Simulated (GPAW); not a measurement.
# Energy-loss spectra of PtS2 at finite momentum

Wanted: the plasmon energy of PtS2 and how it moves with q.

Calculated with GPAW 26.7.0; DFT, PBE, plane-wave PAW (GPAW data sets), scalar-relativistic, RPA, finite momentum transfer.

## Step 1: Starting point

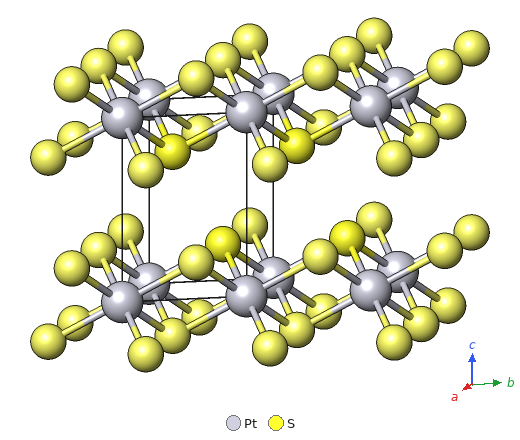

The cell as given, slightly off an axis (platinum light grey, sulfur yellow). 1×2×1 cells are drawn. Some periodic images of atoms are drawn too.

As a file:

```xyz
3
Lattice="3.5432 0.0000 0.0000 -1.7716 3.0685 0.0000 0.0000 0.0000 5.0388" Properties=species:S:1:pos:R:3 pbc="T T T"
Pt    0.0000    0.0000    0.0000
S     1.7716    1.0228    3.8950
S     0.0000    2.0457    1.1438
```

## Step 2: Bands for the response

The response needs many more empty bands than the density does.

This step: DFT, PBE, plane-wave PAW (GPAW data sets), scalar-relativistic, bands at fixed density (GPAW 26.7.0).

Input file nscf.py:

```python
from ase.dft.bandgap import bandgap
from gpaw import GPAW, FermiDirac

calc = GPAW('gs.gpw').fixed_density(kpts={'size': (15, 15, 9), 'gamma': True}, nbands=61, convergence={'bands': 55},
                                    occupations=FermiDirac(0.001), txt='nscf.txt')
print('gap (eV)', bandgap(calc, output=None)[0])
print('direct gap (eV)', bandgap(calc, direct=True, output=None)[0])
print('top band over the Fermi level (eV)', min(calc.get_eigenvalues(kpt=k)[54] for k in range(len(calc.get_ibz_k_points()))) - calc.get_fermi_level())
calc.write('full.gpw', mode='all')
```

On the command line:

```bash
$ OMP_NUM_THREADS=1 python nscf.py
```

Numbers of over 12 decimals in the logs are rounded to 6 here.

The program printed:

```text
Diagonalizing LCAO Hamiltonian
Converting LCAO to pw mode
convergence criteria:
- Maximum integral of absolute [eigenst]ate change: 4e-08 eV^2 / valence electron
maximum number of iterations: 150

SCF iterations
|iter     |      energy | eigst |  dens |
|iter:   1||             | +3.68 |       |
|iter:   2||             | +2.45 |       |
|iter:   3||             | +1.26 |       |
[...]
|iter:  12||             | -7.00 |       |
|iter:  13||             | -7.37 |       |
|iter:  14||             | -7.67c|       |
SCF steps: 14
  __  _  _
 | _ |_)|_||  |
 |__||  | ||/\| - 26.7.0

Versions:
  Python: 3.12.14
  ASE:    3.29.0
  Numpy:  2.5.5
  Scipy:  1.18.1
  Libxc:  7.0.0

Input parameters:
  mode=PW(ecut=500.0),
  convergence={'bands': 55},
  gpts=array([20, 20, 27]),
  kpts=MonkhorstPack(size=(15, 15, 9), gamma=True),
  maxiter=150,
  nbands=61,
  occupations=Occupations(name='fermi-dirac', width=0.001, fixmagmom=False),
  parallel={},
  xc=XC(name='PBE')

--- standard output ---
gap (eV) 0.780116
direct gap (eV) 0.954696
top band over the Fermi level (eV) 37.377261
```

Wall time 5.3 min (1 thread of Arm Neoverse V2, shared host); peak memory 0.51 GiB.

This step gave:

```
gap on the k-mesh      : 0.7801 eV
direct gap on the mesh : 0.9547 eV
```

## Step 3: Loss at finite momentum

The inverse dielectric function at finite momentum is what electrons and inelastic X-rays measure.

This step: DFT, PBE, plane-wave PAW (GPAW data sets), scalar-relativistic, RPA, finite momentum transfer (GPAW 26.7.0).

Input file eels.py:

```python
import numpy as np
from gpaw.response.df import DielectricFunction

df = DielectricFunction('full.gpw', frequencies={'type': 'nonlinear', 'domega0': 0.03, 'omega2': 8},
                        ecut=50,
                        eta=0.15,
                        nbands=55,
                        txt='df.txt')
for i, q_c in enumerate([[0.0666666667, 0.0000000000, 0.0000000000], [0.1333333333, 0.0000000000, 0.0000000000], [0.2000000000, 0.0000000000, 0.0000000000], [0.2666666667, 0.0000000000, 0.0000000000], [0.3333333333, 0.0000000000, 0.0000000000], [0.4000000000, 0.0000000000, 0.0000000000]]):
    df.get_eels_spectrum(xc='RPA', q_c=np.array(q_c), filename=f'eels_{i}.csv')
```

On the command line:

```bash
$ OMP_NUM_THREADS=1 python eels.py
```

The program printed:

```text
Using integrator: PointIntegrator
NonLinearFrequencyDescriptor(from 0.000 to 96.040 eV, 537 points)
Nonperiodic BCs:  [False False False]
Using integrator: PointIntegrator
NonLinearFrequencyDescriptor(from 0.000 to 96.040 eV, 537 points)
Nonperiodic BCs:  [False False False]

Calculating chi0 body with:
    Ground state adapter containing:
    Number of spins: 1
    Number of kpoints: 2025
    Number of irreducible kpoints: 211
    Number of completely occupied states: 14
    Number of partially occupied states: 14

    Linear response parametrization:
    q_c: [0.0666666667, 0.0, 0.0]
    Number of frequency points: 537
    Planewave cutoff: 50.0
    Number of bands: 55
    Number of planewaves: 39
    Broadening (eta): 0.15

Integrating chi0 body.

Symmetries of q_c:
    Direct symmetries (Uq -> q): 2
    Indirect symmetries (TUq -> q): 0
In total 2 allowed symmetries.

1080 groups of equivalent kpoints. 46.666667% reduction.

Integral kind: spectral function
```

Elapsed: 8.1 min, on 1 thread; peak memory 0.3 GiB.

This step gave:

```
centre of weight of the strongest loss peak in the window : 23.92 eV
```

The loss function −Im 1/ε(q,E) has structure finer than the step of the table below, so its rows give means over 5 eV, whole bins alone (the curve runs from 0 to 36 eV). Peaks (eV: height): q = 0.14 Å⁻¹ 23.7: 2.49; q = 0.27 Å⁻¹ 24.3: 2.33; q = 0.41 Å⁻¹ 24.8: 2.17; q = 0.55 Å⁻¹ 25.3: 2.02; q = 0.68 Å⁻¹ 25.8: 1.88.

The momentum lies along (0.87, 0.50, 0.00); sum at mesh points, not converged in k. Loss function −Im 1/ε(q,E) against energy loss; means over each step:

```
energy loss (eV)  q = 0.14 Å⁻¹  q = 0.27 Å⁻¹  q = 0.41 Å⁻¹  q = 0.55 Å⁻¹  q = 0.68 Å⁻¹  q = 0.82 Å⁻¹
               5         0.130         0.130         0.128         0.122         0.112        0.0987
              10         0.273         0.264         0.253         0.242         0.235         0.227
              15         0.471         0.469         0.462         0.445         0.419         0.390
              20          1.32          1.29          1.23          1.15          1.05         0.958
              25          2.07          1.99          1.89          1.78          1.66          1.53
              30         0.870         0.890         0.908         0.919         0.926         0.917
```

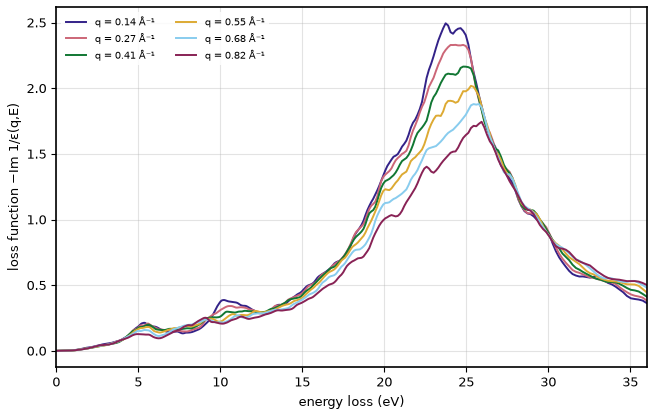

Loss function −Im 1/ε(q,E) against energy loss.

## Step 4: What came out

| Item | Value |
| --- | --- |
| centre of weight of the strongest loss peak in the window (loss at finite momentum, q = 0.14 per Å) | 23.9 eV |

At q = 0.14 Å⁻¹ the loss function has distinct maxima near 10.2 eV and 23.8 eV. Loss at finite momentum: the centre of weight of the main loss peak, taken over the points above half height, moves from 23.9 eV at q = 0.14 Å⁻¹ to 24.6 eV at 0.68 Å⁻¹. Heights and fine structure depend on the k-mesh and the broadening typed. Spin-orbit coupling is left out although heavy atoms are present. The window ends at 36 eV, and stronger loss can lie above it. Excitons are missing, and the PBE gap sets the onset of loss too low as a rule.

[Machine, clock and banner lines and Python warnings are left out of the logs.]

[Logs are printed without paths, hosts, clocks, repeated set-up lines and the standing remarks that a program may print on its own settings, such as how far it seeks lower states.]

[Hosts, paths, dates, database ids (printed as entryN), source tags and the programs' standing remarks are cut or masked in the printed files.]
